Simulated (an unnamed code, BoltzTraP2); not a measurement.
# KLuS2: deformation potentials from strained cells

Wanted: volume and shear deformation potentials of KLuS2, with elastic constants from the same runs.

Main program and level: unnamed code; DFT PBEsol, scalar-relativistic, plane waves, PAW.

## (1) The structure

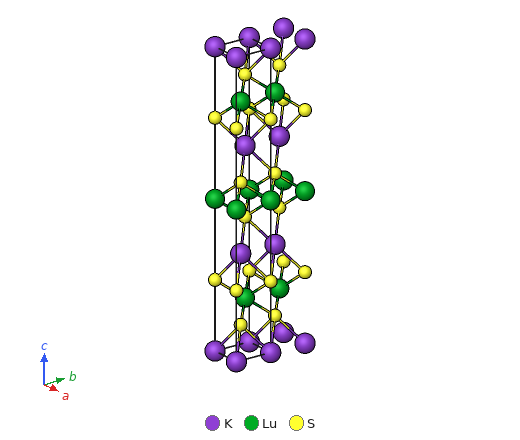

The starting structure, seen slightly off an axis (potassium purple, lutetium green, sulfur yellow). 1×2×1 cells are drawn. This picture shows the conventional cell, with its axes. Bonds to atoms that aren't drawn are left out. Some periodic images of atoms are drawn too.

## (2) Run at the given cell

The cell keeps its given size, so that the results do not carry the functional's error in volume. The ions relax in it.

input.yaml reads:

```yaml
crystal:
  lattice:
    - [1.9745, 1.139978, 7.290333]
    - [-1.9745, 1.139978, 7.290333]
    - [0.0, -2.279956, 7.290333]
  atoms:
    - { symbol: K, position: [1.0, 0.0, 0.0] }
    - { symbol: Lu, position: [0.5, 0.5, 0.5] }
    - { symbol: S, position: [0.23369, 0.23369, 0.23369] }
    - { symbol: S, position: [0.76631, 0.76631, 0.76631] }
kpoints:
  mp_grid: { grid: [9, 9, 9] }
hamiltonian:
  xc: pbesol
scf:
  occupations: { method: gaussian, width: 0.02 }
output:
  forces: true
  stress: true
  eigenvalues: true
  populations: true
  write_density: true
  write_potential: true
  elf: true
  volumetric_format: npy
relax:
  adjacent_minimum: "off"
  f_tol: 0.001
  max_steps: 60
```

Launch:

```console
$ dft run input.yaml --threads 2 --pin off --max-ram 5120MiB --backend cpu --events-out ev --progress --plain --runs-dir out
```

Numbers of over 12 decimals in the logs are rounded to 6 here.

What it wrote:

```text
[...]
atoms:
    - { symbol: K, position: [1.000000, 0.0, 0.0] }
    - { symbol: Lu, position: [0.5, 0.5, 0.5] }
    - { symbol: S, position: [0.232645, 0.232645, 0.232645] }
    - { symbol: S, position: [0.767355, 0.767355, 0.767355] }
--- Löwdin populations: 4 sites ---
  site symbol       q [e]
     0      K      8.2651
     1     Lu     24.4349
     2      S      6.5798
     3      S      6.5798
  spilling = 0.003053 (of n_electrons = 46.000000)
[key lines of the parts left out:]
SCF converged after 4 iterations
Free energy (F): -17904.837125 eV
Fermi energy:    8.089046 eV
P = ⅓ Tr σ = -1.2946 GPa (-12.946 kbar)
```

The job ended after 21 s (2 threads of Intel Xeon Platinum 8488C (Sapphire Rapids), shared host; peak memory 0.56 GiB).

Step by step:

```csv
step,energy less that of the first step (eV),largest force component (eV/Å)
1,0.0000,0.2000
2,0.0007,0.2150
3,-0.0046,0.0001
4,-0.0046,0.0001
```

Relaxation step 2 was tried and not accepted.

The run keeps the 12 symmetry operations that it works with, so distortions that break them were not tested.

The atoms that moved most (Å):

```csv
atom,dx,dy,dz,length
S4,0.000,0.000,0.023,0.023
S3,0.000,0.000,-0.023,0.023
```

Final coordinates:

```cif
data_structure
_symmetry_space_group_name_H-M 'P 1'
_symmetry_Int_Tables_number 1
_cell_length_a 7.6385
_cell_length_b 7.6385
_cell_length_c 7.6385
_cell_angle_alpha 29.961
_cell_angle_beta 29.961
_cell_angle_gamma 29.961
_cell_volume 98.46
loop_
_atom_site_label
_atom_site_type_symbol
_atom_site_fract_x
_atom_site_fract_y
_atom_site_fract_z
_atom_site_occupancy
K1 K 0.00000 0.00000 0.00000 1
Lu2 Lu 0.50000 0.50000 0.50000 1
S3 S 0.23264 0.23264 0.23264 1
S4 S 0.76736 0.76736 0.76736 1
```

Numbers from this step:

| Property | Result |
| --- | --- |
| free energy | -17904.8371 eV |
| pressure | -1.295 GPa |
| energy per atom | -4476.2093 eV |
| volume per atom | 24.61 Å³ |
| VBM k | 0, 0, 0 |
| CBM k | 0.1111, -0.4444, -0.4444 |
| gap on the ground-state mesh | 2.223 eV |
| direct gap on the ground-state mesh | 3.069 eV |

The relaxation ends 1.1 meV an atom lower, with a largest force component of 1.3e-4 eV/Å.

## (3) Effective masses

The curvature is taken from levels at small steps around each extremum, in 13 directions and at two step lengths.

input.yaml reads:

```yaml
crystal:
  lattice:
    - [1.9744999078, 1.1399780533, 7.290333]
    - [-1.9744999078, 1.1399780533, 7.290333]
    - [0.0, -2.2799561065, 7.290333]
  atoms:
    - { symbol: K, position: [1.0, 0.0, 0.0] }
    - { symbol: Lu, position: [0.5, 0.5, 0.5] }
    - { symbol: S, position: [0.23264479, 0.23264479, 0.23264479] }
    - { symbol: S, position: [0.76735521, 0.76735521, 0.76735521] }
kpoints:
  mp_grid: { grid: [9, 9, 9] }
hamiltonian:
  xc: pbesol
scf:
  occupations: { method: gaussian, width: 0.01 }
  n_extra_bands: 10
output:
  eigenvalues: true
  eigenstates:
    kpoints:
      - [0.0, -0.5, -0.5]
      - [0.002514011, -0.502514011, -0.5]
      - [0.001451465, -0.498548535, -0.50290293]
      - [0.00928234, -0.49071766, -0.49071766]
      - [0.002804015, -0.500751334, -0.502052682]
      - [0.000751334, -0.502804015, -0.497947318]
      - [0.00834128, -0.495214069, -0.493436394]
      - [-0.004785931, -0.50834128, -0.506563606]
      [... 98 more points cut here ...]
checkpoint:
  read: start.run
  write: ck
  compress: false
  write_wavefunctions: false
  write_every: 100000
```

What it wrote:

```text
Warning: checkpoint.read: basis.xc_grid differs: saved 2, current 1 (points along each axis for each point of the dense box; where the key is left out runs that use forces, runs that use the stress, dielectric runs by a finite field, finite-displacement phonons, runs of phonons.displacement_patterns under a GGA or a meta-GGA, phonons by method: dfpt, dielectric runs by the response, runs on support functions, runs on [...]
[...]
--- Band table (eV; the first three rows and the last of 85) ---
  k-point 0: bands = [... 19 lower, 5.1919, 6.6474, 6.9777, 6.9777, 10.4142, 10.6115, 10.6115, 10.6535, ... 6 higher]
  k-point 1: bands = [... 19 lower, 5.2380, 6.3710, 6.6903, 6.8041, 10.4410, 10.6884, 10.8979, 11.1648, ... 6 higher]
  k-point 2: bands = [... 19 lower, 5.3418, 5.3723, 6.4536, 6.6020, 10.0950, 11.2198, 11.5165, 11.9059, ... 6 higher]
  k-point 84: bands = [... 19 lower, 5.2736, 6.1641, 6.4012, 6.7292, 10.3385, 10.9363, 11.0460, 11.7861, ... 6 higher]
[key lines of the parts left out:]
SCF converged after 2 iterations
Free energy (F): -17904.837168 eV
Fermi energy:    8.089127 eV
```

The job ended after 7.6 s (2 threads; peak memory 0.55 GiB; 15 s of CPU time).

This step gave:

```
free energy                     : -17904.8372 eV
gap                             : 2.194 eV
least direct gap at the extrema : 3.062 eV
```

Principal masses from central differences at 0.008 and 0.03 1/Å; none where several bands meet, where no mass tensor could be fitted or where the gap at the point is too small for a parabola. Band extrema:

```csv
band,point,k1,k2,k3,valleys in the zone,degeneracy,E - E_VBM (eV),direct gap there (eV),m1 (m_e),m2 (m_e),m3 (m_e),DOS mass of one valley (m_e),conductivity mass (m_e),non-parabolicity (1/eV)
conduction,F,0,-0.5,-0.5,3,1,2.194,3.062,0.288,0.527,1.93,0.664,0.51,-
valence,Γ,0,0,0,1,2,0,3.437,-,-,-,-,-,-
```

The refined gap is 2.194 eV, 29 meV under the value on the ground-state mesh, which misses an extremum. Spin–orbit coupling is left out, and with these heavy atoms it can move the edges and change the masses.

## (4) Strained cell: uniform, +0.5 %

Uniform scaling of the cell gives the volume potentials and the stiffness against it.

The cell differs from the one that the last finished run ended in (a 7.639 → 7.677 Å, b 7.639 → 7.677 Å, c 7.639 → 7.677 Å).

input.yaml reads:

```yaml
crystal:
  lattice:
    - [1.9843724073, 1.1456779435, 7.326784665]
    - [-1.9843724073, 1.1456779435, 7.326784665]
    - [0.0, -2.291355887, 7.326784665]
  atoms:
    - { symbol: K, position: [1.0, 0.0, 0.0] }
    - { symbol: Lu, position: [0.5, 0.5, 0.5] }
    - { symbol: S, position: [0.23264479, 0.23264479, 0.23264479] }
    - { symbol: S, position: [0.76735521, 0.76735521, 0.76735521] }
kpoints:
  mp_grid: { grid: [6, 6, 6] }
hamiltonian:
  xc: pbesol
scf:
  occupations: { method: gaussian, width: 0.01 }
  n_extra_bands: 8
output:
  forces: true
  stress: true
  eigenvalues: true
  eigenstates:
    kpoints: [[0.0, 0.5, 0.5], [0.5, 0.0, 0.5], [0.5, 0.5, 0.0], [0.0, 0.0, 0.0]]
  write_potential: true
  volumetric_format: npy
relax:
  adjacent_minimum: "off"
  f_tol: 0.002
  max_steps: 30
```

What it wrote:

```text
[...]
Crystal: 4 atoms, lattice volume = 99.943 Å³
Basis set: ecut = 420 eV, 1987 PW (Γ), FFT grids on a1−a2, a2, −a2+a3, exchange–correlation on 54×108×54 points (8 copies of the dense FFT grid, shifted against one another)
Bands: 31, of which v1, the nominal top of the filled ones, is band 23 counted from 1 (22 counted from 0)
Symmetry: 12 space group operations
[...]
--- Relaxed structure (4 steps of the walk, 3 accepted, 0 SCFs on fresh bases) ---
  F+E_penalty+E_count = -17904.82021357 eV   max|allowed force component| = 1.512e-4 eV/Å
  atoms:
    - { symbol: K, position: [1.0, 5.551115123125783e-17, 0.0] }
    - { symbol: Lu, position: [0.5, 0.5, 0.500000] }
    - { symbol: S, position: [0.232210, 0.232210, 0.232210] }
    - { symbol: S, position: [0.767790, 0.767790, 0.767790] }
[key lines of the parts left out:]
SCF converged after 4 iterations
Free energy (F): -17904.820214 eV
Fermi energy:    7.924946 eV
P = ⅓ Tr σ = -1.9120 GPa (-19.120 kbar)
```

Wall time 10 s (2 threads); peak memory 0.51 GiB.

Step by step:

```csv
step,energy less that of the first step (eV),largest force component (eV/Å)
1,0.0000,0.0815
2,0.0000,0.0841
3,-0.0008,0.0001
4,-0.0008,0.0002
```

Relaxation step 2 was tried and not accepted.

The run keeps the 12 symmetry operations that it works with, so distortions that break them were not tested.

The relaxed structure:

```cif
data_structure
_symmetry_space_group_name_H-M 'P 1'
_symmetry_Int_Tables_number 1
_cell_length_a 7.6767
_cell_length_b 7.6767
_cell_length_c 7.6767
_cell_angle_alpha 29.961
_cell_angle_beta 29.961
_cell_angle_gamma 29.961
_cell_volume 99.94
loop_
_atom_site_label
_atom_site_type_symbol
_atom_site_fract_x
_atom_site_fract_y
_atom_site_fract_z
_atom_site_occupancy
K1 K 0.00000 0.00000 0.00000 1
Lu2 Lu 0.50000 0.50000 0.50000 1
S3 S 0.23221 0.23221 0.23221 1
S4 S 0.76779 0.76779 0.76779 1
```

From the run's Fermi level; bands 1 to 23 are filled. Levels at the listed points:

```csv
k1,k2,k3,band 21 (eV),band 22 (eV),band 23 (eV),band 24 (eV),band 25 (eV),band 26 (eV)
0,0.5,0.5,-2.696,-2.005,-1.985,1.118,3.583,4.121
0.5,0,0.5,-2.696,-2.005,-1.985,1.118,3.583,4.121
0.5,0.5,0,-2.696,-2.005,-1.985,1.118,3.583,4.121
0,0,0,-1.44,-1.118,-1.118,2.254,2.52,2.52
```

The pressure is -1.91 GPa.

From the first step to the last the energy fell by 0.001 eV, and the largest move was 0.010 Å (S3 and 1 other atom alike).

## (5) Strained cell: uniform, -0.5 %

The opposite sign, so that central differences cancel the even orders.

The cell differs from the one that the last finished run ended in (a 7.677 → 7.600 Å, b 7.677 → 7.600 Å, c 7.677 → 7.600 Å).

input.yaml, as its differences from that of step 4:

```diff
@@ -2,5 +2,5 @@
   lattice:
-    - [1.9843724073, 1.1456779435, 7.326784665]
-    - [-1.9843724073, 1.1456779435, 7.326784665]
-    - [0.0, -2.291355887, 7.326784665]
+    - [1.9646274082, 1.134278163, 7.253881335]
+    - [-1.9646274082, 1.134278163, 7.253881335]
+    - [0.0, -2.268556326, 7.253881335]
   atoms:
```

What it wrote:

```text
[...]
Crystal: 4 atoms, lattice volume = 96.989 Å³
Basis set: ecut = 420 eV, 1945 PW (Γ), FFT grids on a1−a2, a2, −a2+a3, exchange–correlation on 54×108×54 points (8 copies of the dense FFT grid, shifted against one another)
Bands: 31, of which v1, the nominal top of the filled ones, is band 23 counted from 1 (22 counted from 0)
Symmetry: 12 space group operations
[...]
--- Relaxed structure (4 steps of the walk, 3 accepted, 0 SCFs on fresh bases) ---
  F+E_penalty+E_count = -17904.84372865 eV   max|allowed force component| = 3.841e-4 eV/Å
  atoms:
    - { symbol: K, position: [1.0, 0.0, -5.551115123125783e-17] }
    - { symbol: Lu, position: [0.5, 0.5, 0.500000] }
    - { symbol: S, position: [0.233069, 0.233069, 0.233069] }
    - { symbol: S, position: [0.766931, 0.766931, 0.766931] }
[key lines of the parts left out:]
SCF converged after 4 iterations
Free energy (F): -17904.843729 eV
Fermi energy:    8.229081 eV
P = ⅓ Tr σ = -0.6022 GPa (-6.022 kbar)
```

The job ended after 9 s (2 threads; peak memory 0.47 GiB).

Relaxation path:

```csv
step,energy less that of the first step (eV),largest force component (eV/Å)
1,0.0000,0.0841
2,0.0001,0.0911
3,-0.0008,0.0004
4,-0.0008,0.0004
```

Relaxation step 2 was tried and not accepted.

Forces are held to the 12 operations that the run works with; a distortion that breaks them can't arise in this run.

The relaxed structure:

```xyz
4
Lattice="1.9646 1.1343 7.2539 -1.9646 1.1343 7.2539 0.0000 -2.2686 7.2539" Properties=species:S:1:pos:R:3 pbc="T T T"
K     1.9646    1.1343    7.2539
Lu    0.0000    0.0000   10.8808
S     0.0000    0.0000    5.0720
S     0.0000    0.0000   16.6897
```

From the run's Fermi level; bands 1 to 23 are filled. Levels at the listed points:

```csv
k1,k2,k3,band 21 (eV),band 22 (eV),band 23 (eV),band 24 (eV),band 25 (eV),band 26 (eV)
0,0.5,0.5,-2.716,-1.999,-1.943,1.074,3.734,4.219
0.5,0,0.5,-2.716,-1.999,-1.943,1.074,3.734,4.219
0.5,0.5,0,-2.716,-1.999,-1.943,1.074,3.734,4.219
0,0,0,-1.413,-1.074,-1.074,2.413,2.552,2.552
```

The pressure is -0.60 GPa.

## (6) Strained cell: along x, +0.5 %

A stretch along x gives the potentials and stresses for that axis.

input.yaml, as its differences from that of step 5:

```diff
@@ -2,5 +2,5 @@
   lattice:
-    - [1.9646274082, 1.134278163, 7.253881335]
-    - [-1.9646274082, 1.134278163, 7.253881335]
-    - [0.0, -2.268556326, 7.253881335]
+    - [1.9843724073, 1.1399780533, 7.290333]
+    - [-1.9843724073, 1.1399780533, 7.290333]
+    - [0.0, -2.2799561065, 7.290333]
   atoms:
```

What it wrote:

```text
[...]
Crystal: 4 atoms, lattice volume = 98.951 Å³
Basis set: ecut = 420 eV, 1979 PW (Γ), FFT grids on a1−a2, a2, −a2+a3, exchange–correlation on 54×108×54 points (8 copies of the dense FFT grid, shifted against one another)
Bands: 31, of which v1, the nominal top of the filled ones, is band 23 counted from 1 (22 counted from 0)
Symmetry: 4 space group operations
[...]
--- Relaxed structure (4 steps of the walk, 4 accepted, 0 SCFs on fresh bases) ---
  F+E_penalty+E_count = -17904.83008214 eV   max|allowed force component| = 7.806e-4 eV/Å
  atoms:
    - { symbol: K, position: [1.0, -1.1102230246251565e-16, 0.0] }
    - { symbol: Lu, position: [0.5, 0.5, 0.5] }
    - { symbol: S, position: [0.232335, 0.232335, 0.232870] }
    - { symbol: S, position: [0.767665, 0.767665, 0.767130] }
[key lines of the parts left out:]
SCF converged after 2 iterations
Free energy (F): -17904.830082 eV
Fermi energy:    8.025589 eV
P = ⅓ Tr σ = -1.5055 GPa (-15.055 kbar)
```

The job ended after 18 s (2 threads; peak memory 0.56 GiB; 35 s of CPU time).

No atom moved by 0.005 Å in the relaxation.

From the run's Fermi level; bands 1 to 23 are filled. Levels at the listed points:

```csv
k1,k2,k3,band 21 (eV),band 22 (eV),band 23 (eV),band 24 (eV),band 25 (eV),band 26 (eV)
0,0.5,0.5,-2.698,-2.004,-1.97,1.104,3.62,4.156
0.5,0,0.5,-2.698,-2.004,-1.97,1.104,3.62,4.156
0.5,0.5,0,-2.723,-1.998,-1.995,1.1,3.628,4.148
0,0,0,-1.427,-1.121,-1.1,2.319,2.504,2.542
```

## (7) Strained cell: along x, -0.5 %

The same strain reversed: the difference of the two runs gives the linear term.

input.yaml, as its differences from that of step 6:

```diff
@@ -2,4 +2,4 @@
   lattice:
-    - [1.9843724073, 1.1399780533, 7.290333]
-    - [-1.9843724073, 1.1399780533, 7.290333]
+    - [1.9646274082, 1.1399780533, 7.290333]
+    - [-1.9646274082, 1.1399780533, 7.290333]
     - [0.0, -2.2799561065, 7.290333]
```

What it wrote:

```text
[...]
Crystal: 4 atoms, lattice volume = 97.966 Å³
Basis set: ecut = 420 eV, 1963 PW (Γ), FFT grids on a1−a2, a2, −a2+a3, exchange–correlation on 54×108×54 points (8 copies of the dense FFT grid, shifted against one another)
Bands: 31, of which v1, the nominal top of the filled ones, is band 23 counted from 1 (22 counted from 0)
Symmetry: 4 space group operations
[...]
--- Relaxed structure (3 steps of the walk, 2 accepted, 0 SCFs on fresh bases) ---
  F+E_penalty+E_count = -17904.83856773 eV   max|allowed force component| = 1.305e-3 eV/Å
  atoms:
    - { symbol: K, position: [1.000000, -5.551115123125783e-17, 0.0] }
    - { symbol: Lu, position: [0.500000, 0.500000, 0.5] }
    - { symbol: S, position: [0.232936, 0.232936, 0.232423] }
    - { symbol: S, position: [0.767064, 0.767064, 0.767577] }
[key lines of the parts left out:]
SCF converged after 5 iterations
Free energy (F): -17904.838568 eV
Fermi energy:    8.134843 eV
P = ⅓ Tr σ = -1.0478 GPa (-10.478 kbar)
```

Wall time 14 s (2 threads); peak memory 0.57 GiB.

No atom moved by 0.005 Å in the relaxation.

From the run's Fermi level; bands 1 to 23 are filled. Levels at the listed points:

```csv
k1,k2,k3,band 21 (eV),band 22 (eV),band 23 (eV),band 24 (eV),band 25 (eV),band 26 (eV)
0,0.5,0.5,-2.721,-2.01,-1.968,1.08,3.685,4.175
0.5,0,0.5,-2.721,-2.01,-1.968,1.08,3.685,4.175
0.5,0.5,0,-2.697,-2.019,-1.939,1.083,3.679,4.184
0,0,0,-1.435,-1.101,-1.08,2.343,2.52,2.559
```

## (8) Strained cell: along z, +0.5 %

A stretch along z gives the potentials and stresses for that axis.

The cell differs from the one that the last finished run ended in (a 7.636 → 7.673 Å, b 7.636 → 7.673 Å, c 7.639 → 7.673 Å).

input.yaml, as its differences from that of step 7:

```diff
@@ -2,5 +2,5 @@
   lattice:
-    - [1.9646274082, 1.1399780533, 7.290333]
-    - [-1.9646274082, 1.1399780533, 7.290333]
-    - [0.0, -2.2799561065, 7.290333]
+    - [1.9744999078, 1.1399780533, 7.326784665]
+    - [-1.9744999078, 1.1399780533, 7.326784665]
+    - [0.0, -2.2799561065, 7.326784665]
   atoms:
```

What it wrote:

```text
[...]
Crystal: 4 atoms, lattice volume = 98.951 Å³
Basis set: ecut = 420 eV, 1975 PW (Γ), FFT grids on a1−a2, a2, −a2+a3, exchange–correlation on 54×108×54 points (8 copies of the dense FFT grid, shifted against one another)
Bands: 31, of which v1, the nominal top of the filled ones, is band 23 counted from 1 (22 counted from 0)
Symmetry: 12 space group operations
[...]
--- Relaxed structure (4 steps of the walk, 3 accepted, 0 SCFs on fresh bases) ---
  F+E_penalty+E_count = -17904.83114432 eV   max|allowed force component| = 2.217e-5 eV/Å
  atoms:
    - { symbol: K, position: [1.0, 1.1102230246251565e-16, 0.0] }
    - { symbol: Lu, position: [0.5, 0.5, 0.5] }
    - { symbol: S, position: [0.232467, 0.232467, 0.232467] }
    - { symbol: S, position: [0.767533, 0.767533, 0.767533] }
[key lines of the parts left out:]
SCF converged after 2 iterations
Free energy (F): -17904.831144 eV
Fermi energy:    8.032149 eV
P = ⅓ Tr σ = -1.4756 GPa (-14.756 kbar)
```

It took 9.1 s on 2 threads; peak memory 0.5 GiB.

(Continued in part 2 of 2.)

[Launcher and loader lines and one remark on files are left out of these logs.]

[Logs are printed without paths, hosts, clocks, repeated set-up lines and the standing remarks that a program may print on its own settings, such as how far it seeks lower states.]

[Hosts, paths, dates, database ids (printed as entryN), source tags and the programs' standing remarks are cut or masked in the printed files.]
